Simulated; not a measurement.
# Single-point calculation, with input and output: FeBiO3 (part 1 of 3)

The run: single-point calculation of FeBiO3 (20 atoms in the cell). Method and program: DFT PBEsol+U, scalar-relativistic, plane waves, PAW, Ueff = 5.3 eV on Fe d, spin-polarised.

The structure derives from an entry of the Crystallography Open Database. It belongs to a series of runs on one base structure; here: all 4 sites taken by Bi. Figures and captions count atoms from 1; the log counts them from 0 in places.

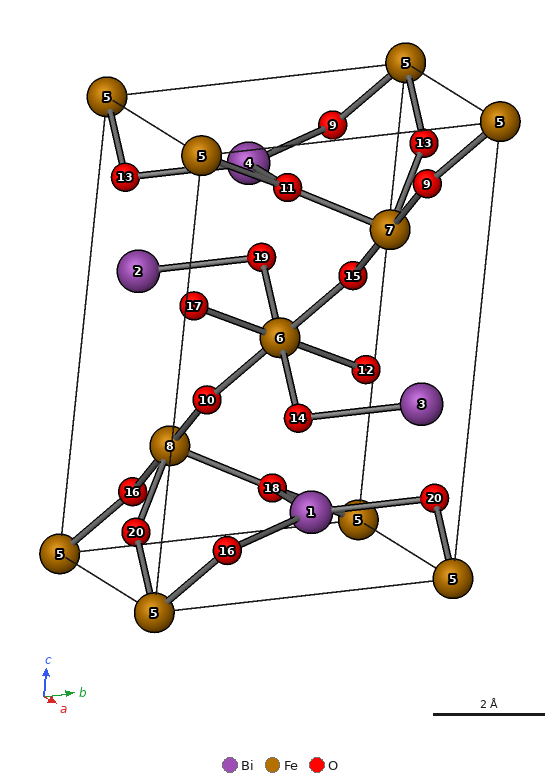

**Figure 1.** The structure (ball-and-stick view of the cell of the calculation, seen slightly off an axis; atoms are numbered from 1 in the order of the input). An atom can appear more than once, as a periodic image. Near neighbours in the periodic cell (some may lie outside the picture): Bi has 3 O at 2.31 Å; Fe has 6 O at 2.02 Å; O has 1 Bi at 2.31 Å and 2 Fe at 2.02 Å.

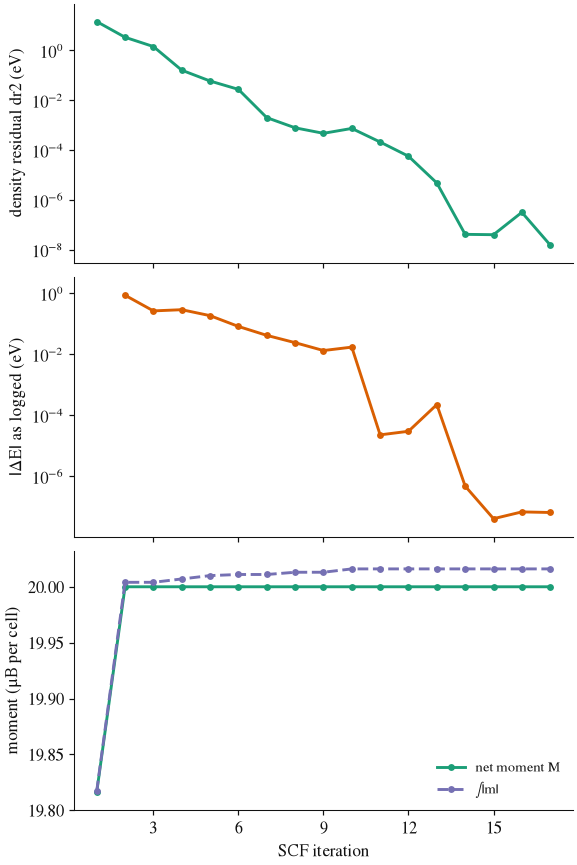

**Figure 2.** Convergence of the self-consistent field: density residual dr2, size of the energy change and magnetic moment against the SCF iteration. The residual comes down, with one marked jump up, by a factor of about 8, at step 16. The net moment goes from 19.8 to 20.0 μB per cell.

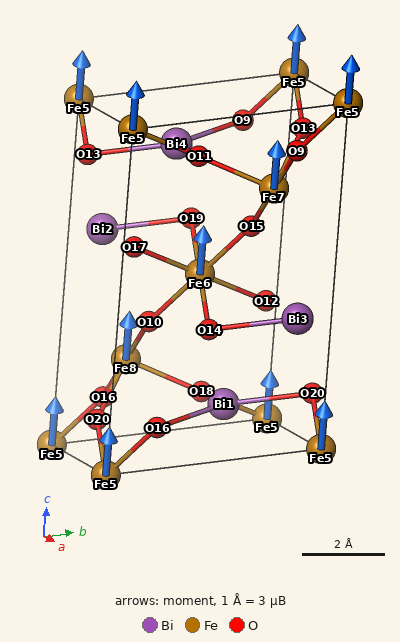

**Figure 3.** Magnetic moments of the sites as blue arrows (ball-and-stick view of the cell of the calculation, seen slightly off an axis; atoms are numbered from 1 in the order of the input); small moments hardly show. The run is collinear, so the axis drawn is arbitrary. Site moments: all 4 Fe atoms (3.99 μB); all 12 O atoms (0.20 μB). They are counted near the atoms and needn't add up to the moment of the cell.

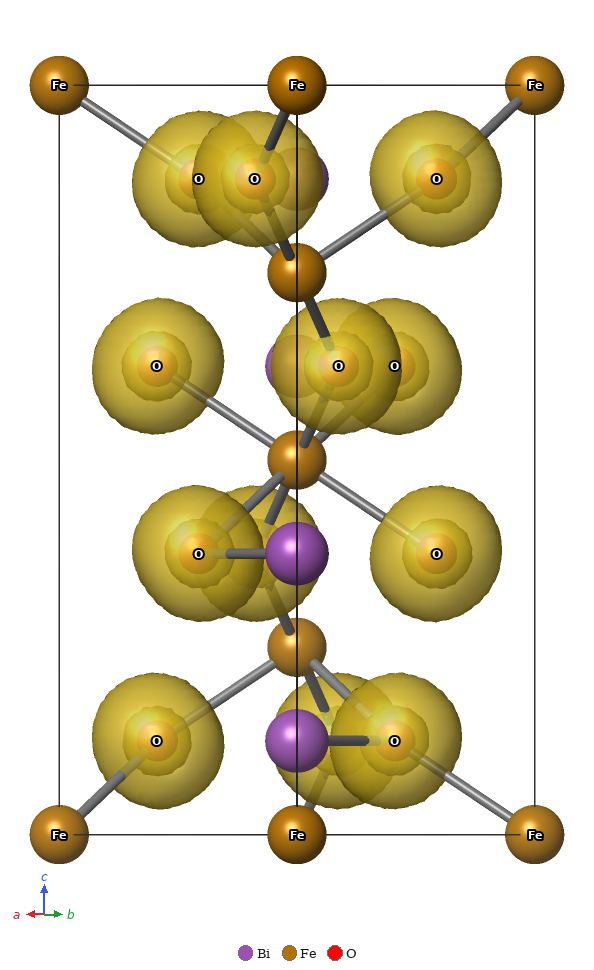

**Figure 4.** Isosurface of the electron localisation function at 0.75 (yellow), seen along [110]. Core shells and regions of very low density are left out. Sticks mark near contacts. The outline is the calculation cell. Along the contacts the grid gives the following. Fe–O (2.02 Å): the ELF is about 0.20 at the midpoint. Bi–O (2.31 Å): the ELF peaks at about 0.85 in the valence shell of O, 0.6 Å from its nucleus, and drops to about 0.20 between the two atoms. The fields are those of the smooth PAW valence density.

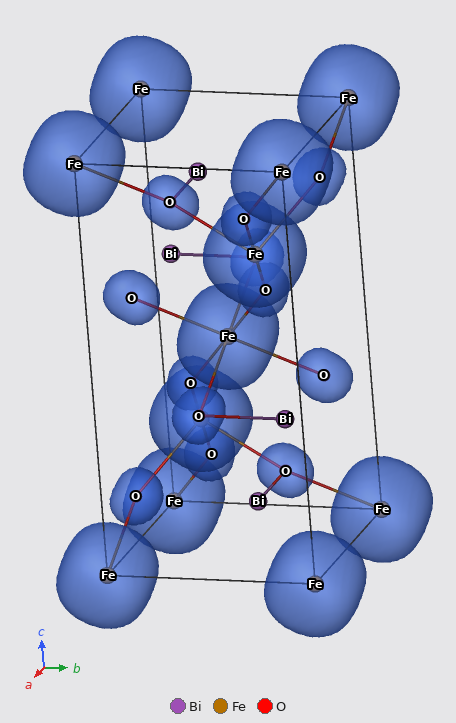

**Figure 5.** Isosurfaces of the magnetisation density (up minus down) at +0.1 (blue) and −0.1 e/Å³ (red), seen slightly off an axis. Sticks mark near contacts. The outline is the calculation cell. The cell of the calculation (20 atoms) carries 20.0 μB net. Only one sign reaches the isovalue.

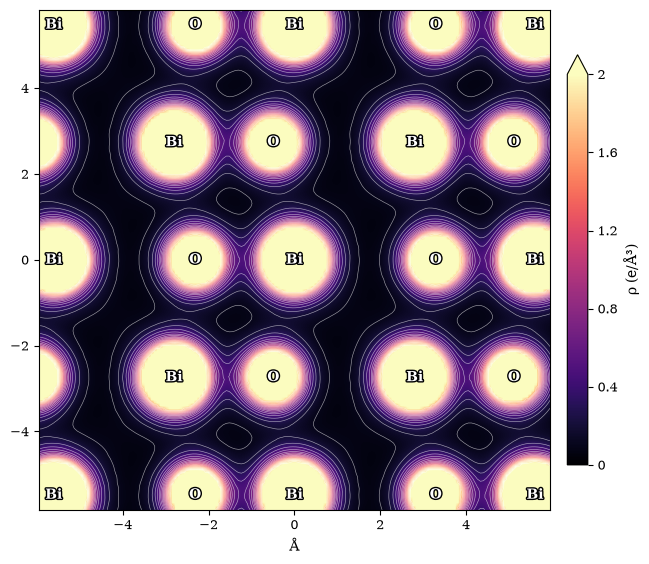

**Figure 6.** Valence charge density (pseudo) on the (011̄) plane of the calculation cell. The section cuts through Bi and O sites. Bi–O (2.31 Å): ρ is about 0.5 e/Å³ halfway. Away from the nuclei the density in this plane falls to 0.06 e/Å³ at its lowest.

The input that produced these results follows, with the program's output.

Input file:
```yaml
crystal:
  lattice:
    - [2.8034989412, -4.8558026052, -1.8e-09]
    - [-2.8034989412, -4.8558026052, -1.8e-09]
    - [0.0, -3.2372017335, -8.8371415105]
  atoms:
    - { symbol: Bi, position: [0.625, 0.625, 0.125] }
    - { symbol: Bi, position: [0.125, 0.125, 0.625] }
    - { symbol: Bi, position: [0.875, 0.875, 0.375] }
    - { symbol: Bi, position: [0.375, 0.375, 0.875] }
    - { symbol: Fe, position: [0.0, 0.0, 0.0], spin: 4.39 }
    - { symbol: Fe, position: [0.5, 0.5, 0.5], spin: 4.39 }
    - { symbol: Fe, position: [0.75, 0.75, 0.75], spin: 4.39 }
    - { symbol: Fe, position: [0.25, 0.25, 0.25], spin: 4.39 }
    - { symbol: O, position: [0.9625306791, 0.7874693209, 0.875], spin: 0.21 }
    - { symbol: O, position: [0.4625306791, 0.2874693209, 0.375], spin: 0.21 }
    - { symbol: O, position: [0.7874693209, 0.375, 0.875], spin: 0.21 }
    - { symbol: O, position: [0.2874693209, 0.875, 0.375], spin: 0.21 }
    - { symbol: O, position: [0.375, 0.9625306791, 0.875], spin: 0.21 }
    - { symbol: O, position: [0.875, 0.4625306791, 0.375], spin: 0.21 }
    - { symbol: O, position: [0.5374693209, 0.7125306791, 0.625], spin: 0.21 }
    - { symbol: O, position: [0.0374693209, 0.2125306791, 0.125], spin: 0.21 }
    - { symbol: O, position: [0.7125306791, 0.125, 0.625], spin: 0.21 }
    - { symbol: O, position: [0.2125306791, 0.625, 0.125], spin: 0.21 }
    - { symbol: O, position: [0.125, 0.5374693209, 0.625], spin: 0.21 }
    - { symbol: O, position: [0.625, 0.0374693209, 0.125], spin: 0.21 }
basis:
  ecutwfc: 420
kpoints:
  mp_grid: { grid: [6, 6, 4] }
hamiltonian:
  xc: pbesol
  hubbard: { sites: [{ species: Fe, l: d, u_eff: 5.3 }] }
scf:
  occupations: { method: gaussian, width: 0.02 }
  lower_state_search: "off"
output:
  forces: true
  stress: true
  eigenvalues: true
  populations: true
  write_density: true
  write_potential: true
  elf: true
  volumetric_format: npy
magnetization:
  spin_polarized: true
```

Run as:
```bash
dft run input.yaml --threads 8 --pin off --max-ram 14336MiB --backend cpu --events-out ev --progress --plain --runs-dir out
```

Log:
```
Warning: crystal.symmetry: narrowed to the stabiliser of the k-point mesh — unitary ops 24 → 8; excluded 16 operations that carry a point of the 6×6×4 mesh (shift [0, 0, 0]) off the mesh (the run samples exactly the mesh kpoints.mp_grid names, as under crystal.symmetry.detect: false, and its converged state has the mesh's symmetry, not the crystal's; ε∞, the Born charges and the force constants of a linear response (`dielectric:` by the response, `phonons.method: dfpt`) are averaged over those of the crystal's operations that the state keeps within a tolerance, where `mesh_tensors`, `unaveraged_element` or `gamma_mean_max_change_ev_ang2` stands beside them; a row that `dielectric.field_direction` solves alone is averaged likewise, with nothing beside; a Γ-centred mesh of equal divisions is mapped onto itself by every operation and keeps the whole group, as does a half-shifted one under kpoints.further_shifts: images)
Bi: projections on atomic orbitals take those of the free atom [Xe 4f14] 5d10 6s2 6p3, of charge +0.00 (hamiltonian.pseudopotentials.projection_atoms); the dataset's partial waves leave at most 4.7e-5 of an orbital's norm unspanned inside its sphere
Fe: projections on atomic orbitals take those of the free atom [Ne] 3s2 3p6 3d6 4s2, of charge +0.00 (hamiltonian.pseudopotentials.projection_atoms); the dataset's partial waves leave at most 1.1e-6 of an orbital's norm unspanned inside its sphere
O: projections on atomic orbitals take those of the free atom [He] 2s2 2p4, of charge +0.00 (hamiltonian.pseudopotentials.projection_atoms); the dataset's partial waves leave at most 1.9e-8 of an orbital's norm unspanned inside its sphere
Engine: dft, x86_64-unknown-linux-gnu
Pseudopotentials: kind: paw
Pseudopotential: Bi, paw, valence charge 15, recommended cutoff 420 eV (normal), Bi.paw
Pseudopotential: Fe, paw, valence charge 16, recommended cutoff 420 eV (normal), Fe.paw
Pseudopotential: O, paw, valence charge 6, recommended cutoff 420 eV (normal), O.paw
Functional definition: PBEsol
  exchange = pbesol_x
  correlation = pbesol_c
Crystal: 20 atoms, lattice volume = 240.604 Å³
Basis set: ecut = 420 eV, 4745 PW (Γ), exchange–correlation on 80×80×128 points (8 copies of the dense FFT grid, shifted against one another)
Bands: 130, of which v1, the nominal top of the filled ones, is band 98 counted from 1 (97 counted from 0)
Symmetry: 8 space group operations
k-points: 47 of 144
Non-local potential: Bi, projectors of the file, l = 0: 2, l = 1: 2, l = 2: 2, l = 3: 2
Non-local potential: Fe, projectors of the file, l = 0: 3, l = 1: 2, l = 2: 3, l = 3: 1
Non-local potential: O, projectors of the file, l = 0: 2, l = 1: 2, l = 2: 1
PAW form: soft (Blöchl's): semilocal exchange-correlation on the pseudo side does not see the compensation charge
PAW frozen core: Bi, regenerated for the run's functional, and the local potential with it (the file was generated under x = pbe(κ = 0.804, μ = 0.2195149727645171), c = pbe(β = 0.06672455060314922))
PAW frozen core: Fe, regenerated for the run's functional, and the local potential with it (the file was generated under x = pbe(κ = 0.804, μ = 0.2195149727645171), c = pbe(β = 0.06672455060314922))
PAW frozen core: O, regenerated for the run's functional, and the local potential with it (the file was generated under x = pbe(κ = 0.804, μ = 0.2195149727645171), c = pbe(β = 0.06672455060314922))
PAW one-centre angular grid: Bi, 590 points (default); XC on 64 Gauss nodes
PAW one-centre angular grid: Fe, 590 points (default); XC on 64 Gauss nodes
PAW one-centre angular grid: O, 110 points (default); XC on 64 Gauss nodes
Initial density: superposition of atomic densities (chi_scale 0.1, normalization cell, long waves kept (reshape's long-wave potential 0.00 eV rms))
Starting moments: Σ|m| = 20.08 μB on 16 of 20 sites
Initial wavefunctions: pseudopotential atomic-orbital guess
Functional: x = pbesol(κ = 0.804, μ = 0.12345679012345678), c = pbesol(β = 0.046)
```

A run of the PBEsol+U single point behind this (20 atoms in its input) took 64 s of wall time on 8 threads of Arm Neoverse V2, with a peak memory of 3.4 GiB. The host was shared, and the program was a development build.
